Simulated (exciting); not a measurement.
# Cu L₃-edge absorption of CuI (Marshite), all-electron BSE

Wanted: the near-edge spectrum and the bound core excitons at the Cu L₃ edge of CuI (Marshite).

Method: X-ray absorption, core-level Bethe-Salpeter equation, exchange and statically screened direct term, Tamm-Dancoff, all-electron LAPW+lo PBE, in exciting sodium.

The database entry behind the starting cell differs from later determinations by our own check (about 0.15 % long (mineral sample)), so it need not match the best structure at ambient conditions.

### 1. The starting structure

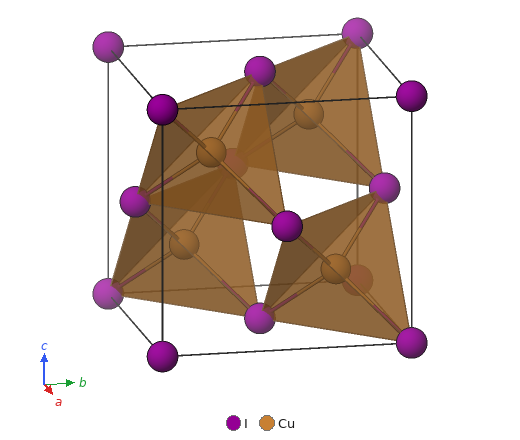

The cell as given, slightly off an axis (iodine purple, copper orange). This picture shows the conventional cell, with its axes. Bonds to atoms that aren't drawn are left out. Some periodic images of atoms are drawn too.

Structure file:

```cif
data_structure
_symmetry_space_group_name_H-M 'P 1'
_symmetry_Int_Tables_number 1
_cell_length_a 4.2872
_cell_length_b 4.2872
_cell_length_c 4.2872
_cell_angle_alpha 60.000
_cell_angle_beta 60.000
_cell_angle_gamma 60.000
_cell_volume 55.72
loop_
_atom_site_label
_atom_site_type_symbol
_atom_site_fract_x
_atom_site_fract_y
_atom_site_fract_z
_atom_site_occupancy
I1 I 0.00000 0.00000 0.00000 1
Cu2 Cu 0.75000 0.75000 0.75000 1
```

Differences between curves are given as r.m.s. difference over r.m.s. height.

### 2. Ground state

The species files are the program's own, with muffin-tin radii set in the input.

input.xml

```
<input>
  <title>CuI</title>
  <structure speciespath="." autormt="false" epslat="1.0e-5">
    <crystal>
      <basevect>0.0000000000 5.7287047458 5.7287047458</basevect>
      <basevect>5.7287047458 0.0000000000 5.7287047458</basevect>
      <basevect>5.7287047458 5.7287047458 0.0000000000</basevect>
    </crystal>
    <species speciesfile="I.xml" rmt="2.300">
      <atom coord="0.0000000000 0.0000000000 0.0000000000"/>
    </species>
    <species speciesfile="Cu.xml" rmt="2.300">
      <atom coord="0.7500000000 0.7500000000 0.7500000000"/>
    </species>
  </structure>
  <groundstate do="fromscratch" xctype="GGA_PBE" ngridk="4 4 4" rgkmax="7" gmaxvr="14" nempty="8" swidth="0.001" maxscl="100" epsengy="1e-5"/>
</input>
```

The run is started by

```bash
> OMP_NUM_THREADS=1 mpirun -n 4 exciting
```

Numbers of over 12 decimals in the logs are rounded to 6 here.

The program printed:

```text
EXCITING SODIUM started
********************************************************************************
* Ground-state run starting from atomic densities                              *
********************************************************************************
+ Starting initialization                                                      +
[... lattice and species ...]
 Spin treatment                             :    spin-unpolarised
 Number of Bravais lattice symmetries       :      48
[...]
valence-band maximum at    1      0.0000  0.0000  0.0000
     conduction-band minimum at    1      0.0000  0.0000  0.0000
+ Self-consistent loop stopped                                                 +
 STATE.OUT is written
********************************************************************************
* Groundstate module stopped                                                   *
********************************************************************************
 Total time spent (seconds)                 :        16.04
| EXCITING SODIUM stopped                                                      =
[key lines of the parts left out:]
Total energy                               :     -8774.10097479
Fermi energy                               :         0.16530968
```

Elapsed: 18 s, on 4 MPI ranks of Arm Neoverse V1, shared host.

The mesh shows a gap of 1.10 eV. Core levels (Dirac, from the valence top):

| atom | level | energy (eV) |
| --- | --- | --- |
| Cu | 2s1/2 | -1059.1 |
| Cu | 2p1/2 | -927.4 |
| Cu | 2p3/2 | -906.9 |
| Cu | 3s1/2 | -111.5 |

### 3. A richer basis for the empty states

Each species file gets more local orbitals, built from u and its energy derivative at 0.15 Ha and u at 0.9 Ha.

input.xml is that of step 2.

SPECIES.xml, added lines

```
<lo l="L">  <!-- L = 0, 1, 2 -->
  <wf matchingOrder="0" trialEnergy="0.1500" searchE="false"/>
  <wf matchingOrder="1" trialEnergy="0.1500" searchE="false"/>
  <wf matchingOrder="0" trialEnergy="0.9000" searchE="false"/>
</lo>
```

The run is started by

```bash
> OMP_NUM_THREADS=1 mpirun -n 4 exciting
```

The program printed:

```text
EXCITING SODIUM started
********************************************************************************
* Ground-state run starting from atomic densities                              *
********************************************************************************
+ Starting initialization                                                      +
[... lattice and species ...]
 Spin treatment                             :    spin-unpolarised
 Number of Bravais lattice symmetries       :      48
[...]
valence-band maximum at    1      0.0000  0.0000  0.0000
     conduction-band minimum at    1      0.0000  0.0000  0.0000
+ Self-consistent loop stopped                                                 +
 STATE.OUT is written
********************************************************************************
* Groundstate module stopped                                                   *
********************************************************************************
 Total time spent (seconds)                 :        15.32
| EXCITING SODIUM stopped                                                      =
[key lines of the parts left out:]
Total energy                               :     -8774.10169300
Fermi energy                               :         0.16585931
```

Wall time 16 s (4 MPI ranks).

Against the first ground state the total energy moves by -10 meV an atom and the gap by -0.01 eV.

### 4. Screening, kernels and BSE for Cu atom 2

The absorber has 4 I at 2.63 Å (tetrahedral, site symmetry -43m).

input.xml, as its differences from that of step 3:

```diff
@@ -15,3 +15,19 @@
   </structure>
-  <groundstate do="fromscratch" xctype="GGA_PBE" ngridk="4 4 4" rgkmax="7" gmaxvr="14" nempty="8" swidth="0.001" maxscl="100" epsengy="1e-5"/>
+  <groundstate do="skip" xctype="GGA_PBE" ngridk="4 4 4" rgkmax="7" gmaxvr="14" nempty="8" swidth="0.001" maxscl="100" epsengy="1e-5"/>
+  <xs xstype="BSE" ngridk="4 4 4" ngridq="4 4 4" vkloff="0.097 0.273 0.493" rgkmax="7" nempty="25" gqmax="3" lmaxapwwf="5" lmaxemat="3" broad="0.01654" tevout="true">
+    <energywindow intv="32.927 34.544" points="440"/>
+    <screening screentype="full" nempty="45"/>
+    <BSE xas="true" xasspecies="2" xasatom="1" xasedge="L3" bsetype="singlet" nstlxas="1 21"/>
+    <qpointset>
+      <qpoint>0 0 0</qpoint>
+    </qpointset>
+    <plan>
+      <doonly task="xsgeneigvec"/>
+      <doonly task="writepmatxs"/>
+      <doonly task="scrgeneigvec"/>
+      <doonly task="scrwritepmat"/>
+      <doonly task="screen"/>
+      <doonly task="scrcoulint"/>
+    </plan>
+  </xs>
 </input>
```

input.xml for the exchange start (cutoff and plan only)

```
  gqmax="2"
  <plan>
    <doonly task="exccoulint"/>
  </plan>
```

input.xml for the last start (plan only)

```
  <plan>
    <doonly task="bse"/>
  </plan>
```

The run is started by

```bash
> OMP_NUM_THREADS=1 mpirun -n 4 exciting
> OMP_NUM_THREADS=1 mpirun -n 4 exciting
> OMP_NUM_THREADS=4 exciting
```

The program printed:

```text
| EXCITING SODIUM started for task xsgeneigvec ( 301)                          =
One-shot GS runs for BSE calculations
One-shot GS runs for k+qmt/2 grids
Info(xsgeneigvec): Generating eigenvectors for Q-point      1
Info(xsgeneigvec): Generation of eigenvectors finished
| EXCITING SODIUM started for task writepmatxs ( 320)                          =
Info(writepmatxs): Momentum matrix elements finished
| EXCITING SODIUM started for task scrgeneigvec ( 401)                         =
One-shot GS runs for BSE calculations
One-shot GS runs for k+qmt/2 grids
[...]
Info(setup_bse_block): Setting up RR part of hamiltonian
Info(setup_bse_block): Singlet spin state
Info(bse): Diagonalizing RR Hamiltonian (TDA)
Info(bse): Invoking Lapack routine ZHEEVR
      5376 eigen solutions found in the interval:
         i1=       1 i2=    5376
Info(bse): Writing excition energies and oscillator strengths to text file.
Info(makespectrum_dist): Making spectrum using formula for coupling with time reversed AR basis.
Info(makespectrum_dist): Using formalism for vanishing momentum transfer.
Info(writederived): Writing quantities derived from the macroscopic dielectric function.
Info(bselauncher): Spectrum finished for iqmt=  1
Info(bselauncher): All done for BSE type singlet
```

It took 9.5 min on 4 MPI ranks.

Wall time by task: xsgeneigvec 4.7 s, writepmatxs 5.8 s, scrgeneigvec 2.3 s, scrwritepmat 2 s, screen 67 s, scrcoulint 2.4 min, exccoulint 4.3 min, bse 76 s.

The Cu L₃ spectrum of Cu atom 2 (energy from the Kohn–Sham onset, core level to the lowest empty state found on the meshes used, 907.99 eV; the ground-state mesh sets it, and the shifted mesh has its lowest transition 0.63 eV above it; Im ε scaled to the maximum of the singlet run; cut below the end of the band set):

| E (eV) | Im ε |
| --- | --- |
| -3.0 | 0.03 |
| -2.0 | 0.04 |
| -1.0 | 0.07 |
| 0.0 | 0.21 |
| 1.0 | 0.73 |
| 2.0 | 0.71 |
| 3.0 | 0.58 |
| 4.0 | 0.53 |
| 5.0 | 0.47 |
| 6.0 | 0.55 |
| 7.0 | 0.56 |
| 8.0 | 0.49 |
| 9.0 | 0.51 |
| 10.0 | 0.46 |
| 11.0 | 0.47 |
| 12.0 | 0.44 |
| 13.0 | 0.49 |
| 14.0 | 0.47 |
| 15.0 | 0.38 |
| 16.0 | 0.39 |
| 17.0 | 0.34 |
| 18.0 | 0.40 |
| 19.0 | 0.47 |

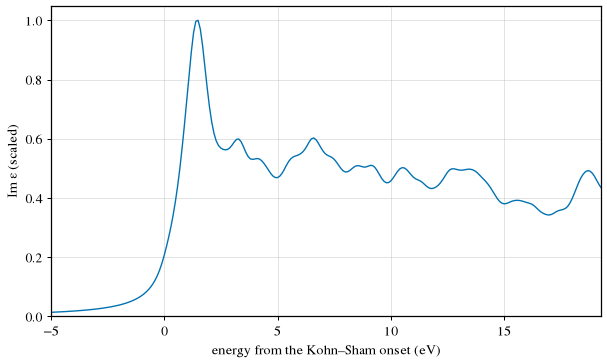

The Cu L₃ edge of Cu atom 2.

Maxima (height): 1.5 eV (1.00), 3.3 eV (0.60), 6.6 eV (0.60), 9.1 eV (0.51), 10.5 eV (0.50), 12.7 eV (0.50) and 18.7 eV (0.49).

The Hamiltonian has 5376 rows. The lowest groups of eigenvalues and the brightest ones, on the scale above (the program counts from the shifted mesh's onset, 0.63 eV higher). Core spinors bring spin-forbidden partners, so dark means forbidden by spin or by symmetry, and the shifted mesh splits states that symmetry would keep together:

```
energy (eV)  states within 10 meV  relative strength
      0.163                     4               0.37
      0.505                     4               0.46
      0.716                     4               0.19
      0.807                     4               0.39
      0.912                     4              0.046
      0.933                     4               0.16
      1.022                     4               0.70
      1.296                     4               0.75
      1.376                     4               1.00
      1.397                     4               0.90
      1.507                     4               0.64
      6.468                     4               0.56
```

### 5. Independent particles

input.xml, as its differences from that of step 4:

```diff
@@ -19,3 +19,3 @@
     <screening screentype="full" nempty="45"/>
-    <BSE xas="true" xasspecies="2" xasatom="1" xasedge="L3" bsetype="singlet" nstlxas="1 21"/>
+    <BSE xas="true" xasspecies="2" xasatom="1" xasedge="L3" bsetype="IP" nstlxas="1 21"/>
     <qpointset>
@@ -24,8 +24,3 @@
     <plan>
-      <doonly task="xsgeneigvec"/>
-      <doonly task="writepmatxs"/>
-      <doonly task="scrgeneigvec"/>
-      <doonly task="scrwritepmat"/>
-      <doonly task="screen"/>
-      <doonly task="scrcoulint"/>
+      <doonly task="bse"/>
     </plan>
```

The run is started by

```bash
> OMP_NUM_THREADS=4 exciting
```

The program printed:

```text
| EXCITING SODIUM started for task bse ( 445)                                  =
Info(bselauncher): Init time:    0.767751
Info(bselauncher): Setting up and diagonalizing BSE Hamiltonian.
Info(bselauncher): Using momentum transfer vectors from list :   1 to  1
Info(bselauncher): Distributing qmt-points over   1 processes.
Info(bselauncher): BSE type: IP
Info(bselauncher): Momentum transfer list index: iqmt=  1
Info(bselauncher): Momentum transfer: vqmtl=   0.000   0.000   0.000
Info(bse): Inspecting occupations...
Info(setranges_modxs): Number of non-reduced k-points:       64
[...]
highest unoccupied state:  38
  Opening gap with a scissor of:      0.000/H      0.000/eV
Info(select_transitions): Number of participating transitions:    5376
Info(bse): Selecting transitions...
Info(bse):bsegap (eV):   908.626289
Info(bse): IP requested, nothing much to do
Info(bse): Writing excition energies and oscillator strengths to text file.
Info(makespectrum_dist): Making spectrum using formula for coupling with time reversed AR basis.
Info(makespectrum_dist): Using formalism for vanishing momentum transfer.
Info(writederived): Writing quantities derived from the macroscopic dielectric function.
Info(bselauncher): Spectrum finished for iqmt=  1
Info(bselauncher): All done for BSE type IP
```

It took 1.5 s on 4 threads.

Maxima (height): 2.2 eV (0.62), 3.8 eV (0.53), 7.9 eV (0.53), 9.8 eV (0.51) and 13.9 eV (0.54); 4 lower ones aren't listed. Against the singlet run the r.m.s. difference is 32 %. Moving the earlier curve by +0.9 eV leaves 19 %. The highest maximum lies at 2.2 eV (0.62), against 1.5 eV (1.00).

### 6. Exchange alone

input.xml, as its differences from that of step 5:

```diff
@@ -19,3 +19,3 @@
     <screening screentype="full" nempty="45"/>
-    <BSE xas="true" xasspecies="2" xasatom="1" xasedge="L3" bsetype="IP" nstlxas="1 21"/>
+    <BSE xas="true" xasspecies="2" xasatom="1" xasedge="L3" bsetype="RPA" nstlxas="1 21"/>
     <qpointset>
```

The run is started by

```bash
> OMP_NUM_THREADS=4 exciting
```

The program printed:

```text
| EXCITING SODIUM started for task bse ( 445)                                  =
Info(bselauncher): Init time:    0.765002
Info(bselauncher): Setting up and diagonalizing BSE Hamiltonian.
Info(bselauncher): Using momentum transfer vectors from list :   1 to  1
Info(bselauncher): Distributing qmt-points over   1 processes.
Info(bselauncher): BSE type: RPA
Info(bselauncher): Momentum transfer list index: iqmt=  1
Info(bselauncher): Momentum transfer: vqmtl=   0.000   0.000   0.000
Info(bse): Inspecting occupations...
Info(setranges_modxs): Number of non-reduced k-points:       64
[...]
Info(setup_bse_block): Setting up RR part of hamiltonian
Info(setup_bse_block): Using RPA approximation
Info(bse): Diagonalizing RR Hamiltonian (TDA)
Info(bse): Invoking Lapack routine ZHEEVR
      5376 eigen solutions found in the interval:
         i1=       1 i2=    5376
Info(bse): Writing excition energies and oscillator strengths to text file.
Info(makespectrum_dist): Making spectrum using formula for coupling with time reversed AR basis.
Info(makespectrum_dist): Using formalism for vanishing momentum transfer.
Info(writederived): Writing quantities derived from the macroscopic dielectric function.
Info(bselauncher): Spectrum finished for iqmt=  1
Info(bselauncher): All done for BSE type RPA
```

It took 76 s on 4 threads.

Maxima (height): 2.2 eV (0.61), 3.8 eV (0.53), 7.9 eV (0.53), 9.8 eV (0.51) and 13.9 eV (0.54); 4 lower ones aren't listed. The spectrum is that of the independent-particle run within 1 %.

### 7. The levels of theory side by side

| level | curve passes 0.15 (eV) | highest maximum (eV) | its height |
| --- | --- | --- | --- |
| IP | 1.0 | 2.2 | 0.62 |
| RPA | 1.0 | 2.2 | 0.61 |
| singlet | -0.2 | 1.5 | 1.00 |

| E (eV) | IP | RPA | singlet |
| --- | --- | --- | --- |
| -3.0 | 0.02 | 0.02 | 0.03 |
| -2.0 | 0.02 | 0.02 | 0.04 |
| -1.0 | 0.03 | 0.03 | 0.07 |
| 0.0 | 0.06 | 0.06 | 0.21 |
| 1.0 | 0.16 | 0.16 | 0.73 |
| 2.0 | 0.58 | 0.58 | 0.71 |
| 3.0 | 0.47 | 0.47 | 0.58 |
| 4.0 | 0.51 | 0.51 | 0.53 |
| 5.0 | 0.48 | 0.47 | 0.47 |
| 6.0 | 0.46 | 0.46 | 0.55 |
| 7.0 | 0.52 | 0.51 | 0.56 |
| 8.0 | 0.53 | 0.53 | 0.49 |
| 9.0 | 0.49 | 0.49 | 0.51 |
| 10.0 | 0.50 | 0.50 | 0.46 |
| 11.0 | 0.48 | 0.48 | 0.47 |
| 12.0 | 0.48 | 0.48 | 0.44 |
| 13.0 | 0.49 | 0.49 | 0.49 |
| 14.0 | 0.54 | 0.54 | 0.47 |
| 15.0 | 0.50 | 0.50 | 0.38 |
| 16.0 | 0.45 | 0.45 | 0.39 |
| 17.0 | 0.42 | 0.42 | 0.34 |
| 18.0 | 0.40 | 0.40 | 0.40 |
| 19.0 | 0.51 | 0.51 | 0.47 |

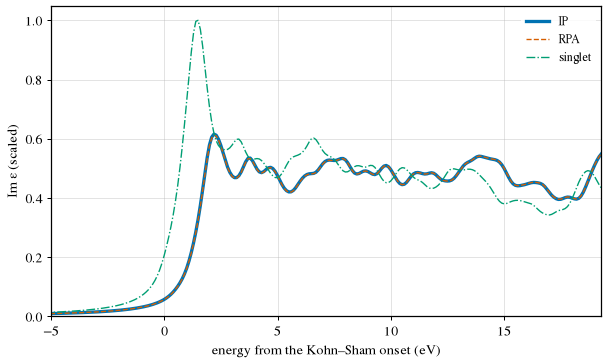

The spectrum at each level.

### 8. What came out

```yaml
absorber_and_edge: Cu L₃, atom 2
surroundings: 4 I at 2.63 Å (tetrahedral, site symmetry -43m)
first_bright_state: 0.16 eV from the Kohn–Sham onset, on this mesh
highest_maximum: 1.5 eV
cost_of_the_bse_run: 9.5 min on 4 MPI ranks of Arm Neoverse V1, shared host; the last task ran on as many threads
```

In words: Is a core exciton bound? Undecided on this mesh: the first bright state (over 5 % of the brightest) lies at 0.16 eV from the Kohn–Sham onset and at -0.47 eV from the lowest bare transition of its own mesh. Exchange alone changes the independent-particle spectrum by 0.2 % r.m.s. Binding energies aren't converged on 64 k points, and fine structure above the first lines is partly noise of the mesh. The kernel cutoff is low for a compact core orbital, so the effect of exchange is a lower bound. The zero comes from the unshifted 4×4×4 ground-state mesh; it is exact only where the band minimum lies on that mesh. The conduction states carry no spin here, so the exchange coupling to the spinor core hole is only partly held. This core level is treated alone, with no coupling to its spin–orbit partner. The Kohn–Sham onset, 908 eV, is no photon energy (tabulated edge of the element: 932.7 eV): the scale needs a rigid shift. No quasiparticle correction widens the gap or stretches the bands. Vibrations and energy-dependent lifetimes are left out. The structure is a published determination, not relaxed.

[Banner, clock and machine lines of the logs are left out without a mark of their own.]

[Logs are printed without paths, hosts, clocks, repeated set-up lines and the standing remarks that a program may print on its own settings, such as how far it seeks lower states.]

[Hosts, paths, dates, database ids (printed as entryN), source tags and the programs' standing remarks are cut or masked in the printed files.]
